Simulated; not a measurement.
## Run report: Fe, single-point calculation

Fe (Im-3m, 1 atom in the cell), computed with DFT PBE, scalar-relativistic, plane waves, PAW, spin-polarised.

The structure derives from an entry of the Crystallography Open Database. Figures and captions count atoms from 1; the log counts them from 0 in places.

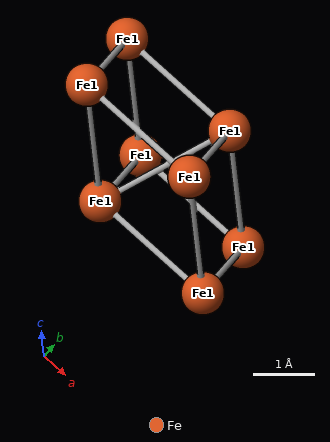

**Figure 1.** The input geometry (ball-and-stick view of the cell of the calculation, seen slightly off an axis; atoms are numbered from 1 in the order of the input). Near neighbours in the crystal (not all of them lie inside the picture): Fe has 8 Fe at 2.45 Å.

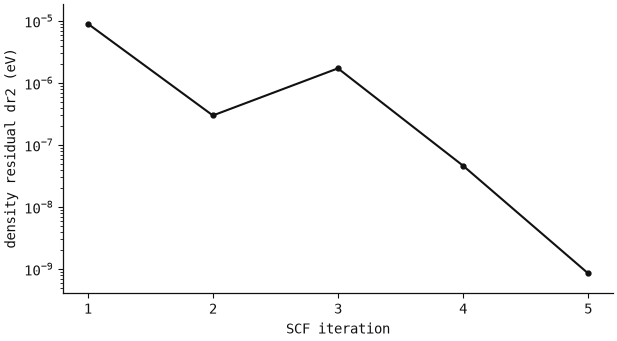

**Figure 2.** Convergence of the self-consistent field: density residual dr2 against the SCF iteration. The residual comes down, with one marked jump up, by a factor of about 6, at step 3.

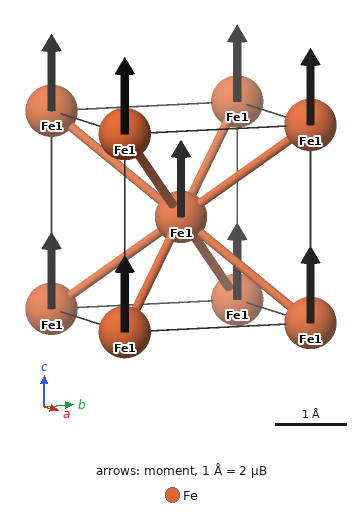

**Figure 3.** Magnetic moments of the sites as black arrows (ball-and-stick view of the cell 2 times as large as that of the calculation, set on its symmetry axes, seen slightly off an axis; atoms are numbered from 1 in the order of the input); small moments hardly show. The run is collinear, so the axis drawn is arbitrary. Site moments: Fe1 (2.21 μB). They are counted near the atoms and needn't add up to the moment of the cell.

The input that produced these results follows, with the program's output.

## Input file
```yaml
crystal:
  lattice:
    - [-1.4155932732, 1.4155932732, 1.4155932732]
    - [1.4155932732, -1.4155932732, 1.4155932732]
    - [1.4155932732, 1.4155932732, -1.4155932732]
  atoms:
    - { symbol: Fe, position: [0.0, 0.0, 0.0], spin: 2.43 }
basis:
  ecutwfc: 420
  ecutrho_ratio: 4
kpoints:
  mp_grid: { grid: [22, 22, 22] }
hamiltonian:
  xc: pbe
scf:
  occupations: { method: fermi_dirac, width: 0.05 }
  lower_state_search: "off"
output:
  forces: true
  stress: true
  eigenvalues: true
  populations: true
  eigenstates:
    nscf_kmesh: { grid: [20, 20, 20] }
    top_band: c16
    exchange_couplings: { magnetic: [{ species: Fe }] }
magnetization:
  spin_polarized: true
checkpoint:
  read: start.run
  write: ck
  compress: false
  write_wavefunctions: false
  write_every: 100000
```

Command:
```bash
dft run input.yaml --threads 2 --pin off --max-ram 5120MiB --backend cpu --events-out ev --progress --plain --runs-dir out
```

## Log
```
Warning: checkpoint.read: spin seed differs: saved 71cb03367a7b…, current 0867358e96d6…; the loaded state replaces the seed-built initial guess (but the starting_ns of a DFT+U solve that opens without the state's occupation matrices), so the run may converge into the producing seed's basin, or, where the symmetry group that follows from this deck's starting moments and starting_ns does not hold the saved magnetisation, lose that magnetisation at its first build. Where atoms have moved since the state was saved, this difference can also decide whether moments are moved with them. A self-consistent run of this deck without the state starts from its starting moments and, under a DFT+U term, its starting_ns
Engine: dft, x86_64-unknown-linux-gnu
Pseudopotentials: kind: paw
Pseudopotential: Fe, paw, valence charge 16, recommended cutoff 420 eV (normal), Fe.paw
Functional definition: PBE
  parameter kappa = 0.804
  parameter beta = 0.06672455060314922
  exchange = pbe_x(kappa = kappa, mu = beta*pi^2/3)
  correlation = pbe_c(beta = beta)
Crystal: 1 atoms, lattice volume = 11.347 Å³
Basis set: ecut = 420 eV, 225 PW (Γ), exchange–correlation on 36×36×36 points (8 copies of the dense FFT grid, shifted against one another)
Bands: 14, of which v1, the nominal top of the filled ones, is band 8 counted from 1 (7 counted from 0)
Symmetry: 48 space group operations
Space group: Im-3m (ITA 229), of the structure as read, at distance tolerance 2.2e-5 Å
Magnetic group: BNS 229.140 (UNI 1642), of the structure as read, at distance tolerance 2.2e-5 Å
k-points: 328 of 10648
Non-local potential: Fe, projectors of the file, l = 0: 3, l = 1: 2, l = 2: 3, l = 3: 1
PAW form: soft (Blöchl's): semilocal exchange-correlation on the pseudo side does not see the compensation charge
PAW one-centre angular grid: Fe, 590 points (default); XC on 64 Gauss nodes
Initial density: read from a saved state, or passed on in memory by an earlier SCF of this step, an earlier step, the calling program or the single point that the run made first
Stability of the state it starts from, as read at its close in the collinear treatment: not read negative (Ritz values of 1 − χ₀K, real part plus size of imaginary part, from 0.73 to 0.95, by its mixing steps under the symmetry group of the SCF that read it); its run was given moments
Starting moments: Σ|m| = 2.43 μB on 1 of 1 site; this step starts from the density that it was given
Initial wavefunctions: pseudopotential atomic-orbital guess
Functional: x = pbe(κ = 0.804, μ = 0.2195149727645171), c = pbe(β = 0.06672455060314922)
iter 1 solved again at ethr=8.06e-8 eV; its pass at ethr=3.10e-3 eV (dr2=1.29e-5 eV) is discarded
SCF iter   1: F=—  HF=-4480.489059 eV  |F-HF|=—  |Δ(HF+E_count)|=         —  Δρ=5.30e-4 (↑5.30e-4 ↓1.92e-4)  dr2=9.03e-6  dr2_m=1.32e-5  M=2.161 μB ∫|m|=2.276 μB  β_m=0.30  ethr=8.06e-8  ⟨swp⟩=2.8  Hψ=66952  notcnv=0
preconditioner: auto → none  [metal: Δε(μ)=0.005 eV  Ē_g=15.030 eV  σ=0.050 eV  W_gap=0.03  n_scr=0 (ndim 8)  ℏωp=31.2 eV  f_vac=0.000  D(μ)=0.94/eV (n_scr^D=12)]
SCF iter   2: F=—  HF=-4480.489060 eV  |F-HF|=—  |Δ(HF+E_count)|=   3.33e-7  Δρ=2.65e-4 (↑2.40e-4 ↓2.65e-4)  dr2=2.99e-7  dr2_m=6.35e-6  M=2.161 μB ∫|m|=2.276 μB  β_m=0.41  ethr=5.64e-8  ⟨swp⟩=2.4  Hψ=12123  notcnv=0
SCF iter   3: F=—  HF=-4480.489062 eV  |F-HF|=—  |Δ(HF+E_count)|=   2.17e-6  Δρ=2.87e-4 (↑2.87e-4 ↓1.40e-4)  dr2=1.72e-6  dr2_m=4.66e-6  M=2.162 μB ∫|m|=2.276 μB  β_m=0.34  ethr=6.25e-10  ⟨swp⟩=5.2  Hψ=40828  notcnv=0
SCF iter   4: F=—  HF=-4480.489063 eV  |F-HF|=—  |Δ(HF+E_count)|=   1.24e-6  Δρ=1.04e-4 (↑8.14e-5 ↓1.04e-4)  dr2=4.63e-8  dr2_m=8.89e-7  M=2.162 μB ∫|m|=2.277 μB  β_m=0.70  ethr=6.25e-10  ⟨swp⟩=2.4  Hψ=32466  notcnv=0
SCF iter   5: F=-4480.489063 eV  HF=-4480.489063 eV  |F-HF|=3.32e-10  |Δ(HF+E_count)|=   4.34e-7  Δρ=3.67e-6 (↑3.67e-6 ↓2.66e-6)  dr2=8.49e-10  dr2_m=7.41e-10  M=2.162 μB ∫|m|=2.277 μB  ethr=2.89e-10  ⟨swp⟩=4.9  Hψ=37176  notcnv=0
SCF 1 converged in 5 iterations: F = -4480.489063 eV  dr2 = 8.49e-10
  greatest PAW one-centre occupation: 1.001 electrons in one spin orbital (limit 2), on the Fe atom at site 0 (counted from 0), in its partial waves of l = 1
NSCF: frozen V_eff on 256 k-points
Exchange couplings: 0 of 2 parts done
Exchange couplings: 1 of 2 parts done
Exchange couplings: 0 of 9 parts done
Exchange couplings: 1 of 9 parts done
Exchange couplings: 2 of 9 parts done
Exchange couplings: 3 of 9 parts done
Exchange couplings: 4 of 9 parts done
Exchange couplings: 5 of 9 parts done
Exchange couplings: 6 of 9 parts done
Exchange couplings: 7 of 9 parts done
Exchange couplings: 8 of 9 parts done
SCF converged after 5 iterations
Magnetization: 2.1624 μB (9.0812 up, 6.9188 down)
Absolute magnetization: 2.2774 μB (∫|ρ↑−ρ↓|, with the PAW one-centre terms)
Spin contamination: 0.0365 ħ² per cell (⟨S²⟩ above its minimum at these occupations)
Per-site moments (μB) at R_I (Å): [(2.2086910667661472, 1.0114002822144914)]
Free energy (F): -4480.489063 eV
Harris-Foulkes:  -4480.489063 eV  (|F-HF|=3.32e-10)
Internal energy: -4480.481233 eV  (E = F + TS)
E sigma→0 (E₀):  -4480.485148 eV
Entropy (-TS):   -0.007831 eV (-7.831 meV/atom)
Fermi energy:    18.563309 eV
--- Per-component energies (eV) ---
  E_band       = -211.282766
  E_kinetic    = 350.565551
  E_local      = -2062.399323  (includes V_loc(G=0)·N_el)
  E_nonlocal   = 218.298723
  E_hartree    = 866.400622
  E_xc         = -117.955468
  E_vxc        = -151.895404  (∫ρ·V_xc dr)
  E_paw        = -1366.184280  (= ΣΔE_a)
  E_vpaw       = -298.652863  (= ΣTr[D̂ρ^β])
  E_aug_tail   = 0.000990  (compensation charges beyond the density's cutoff)
  E_ewald      = -2369.208048
  E_smearing   = -0.007831  (= −TS)
  E_closure    = 0.000000  (closes the sum)
  Σ components = -4480.489063   (vs F -4480.489063, Δ=0.00e0)
--- Forces (eV/Å), atoms counted from 1 ---
  atom   1  Fe    -0.00000000     0.00000000     0.00000000
  max |Σ_I F_I| component: 2.79e-31 eV/Å
--- Stress (GPa, compression-positive) ---
       -0.009464      -0.000000       0.000000
       -0.000000      -0.009464      -0.000000
        0.000000      -0.000000      -0.009464
  P = ⅓ Tr σ = -0.0095 GPa (-0.095 kbar)
--- Band table (eV; the first three rows and the last of 656) ---
  k-point 0 ↑: bands = ["-69.5141", "-35.3064", "-35.3064", "-35.3064", "10.0253", "16.2670", "16.2670", "16.2670", "17.4816", "17.4816", "42.9352", "42.9352", "42.9352", "48.4143"]
  k-point 1 ↑: bands = ["-69.5125", "-35.3150", "-35.3092", "-35.3064", "10.1118", "16.2431", "16.2654", "16.3136", "17.4570", "17.4834", "42.4205", "42.8365", "42.8958", "47.9918"]
  k-point 2 ↑: bands = ["-69.5077", "-35.3400", "-35.3175", "-35.3064", "10.3675", "16.1737", "16.2554", "16.4510", "17.3947", "17.4893", "41.1177", "42.4801", "42.7896", "47.4557"]
  k-point 327 ↓: bands = ["-66.7519", "-33.0629", "-33.0629", "-33.0629", "15.4938", "15.4938", "20.8766", "20.8766", "20.8766", "28.6596", "28.6596", "28.6596", "35.2627", "35.2627"]
--- Löwdin populations: 1 site ---
  site symbol       q [e]    m [muB]
     0     Fe     15.7792     2.2311
  spilling = 0.013801 (of n_electrons = 16.000000)
```

## File populations.tsv
```
# site	symbol	l	j	q_up	q_dn
# orbitals = lowdin
# n_electrons = 16.000000
# spilling = 0.013801
0	Fe	0_3S	-	0.992628	0.992938
0	Fe	0_4S	-	0.434160	0.481943
0	Fe	1_3P	-	2.998284	2.997958
0	Fe	2_3D	-	4.580069	2.301205
```

## Key numbers

- outcome: converged
- space group (tolerance 0.01 Å): Im-3m (229)
- electrons treated: 16
- free energy: −4480.4891 eV
- Fermi energy: 18.563 eV
- gap on the k-point mesh: none (metallic)
- net moment of the cell: 2.16 μB
- integrated absolute moment: 2.28 μB
- pressure: −0.01 GPa
- largest force (length of the vector): under 0.001 eV/Å
- hardware: 2 threads of AMD EPYC (Zen 3), 32 GiB of memory available, shared host
- wall time: 4.8 min (CPU time 9.4 min)
- peak memory: 0.93 GiB

## Notes

Warnings of the run: the state was not tested for a lower one.
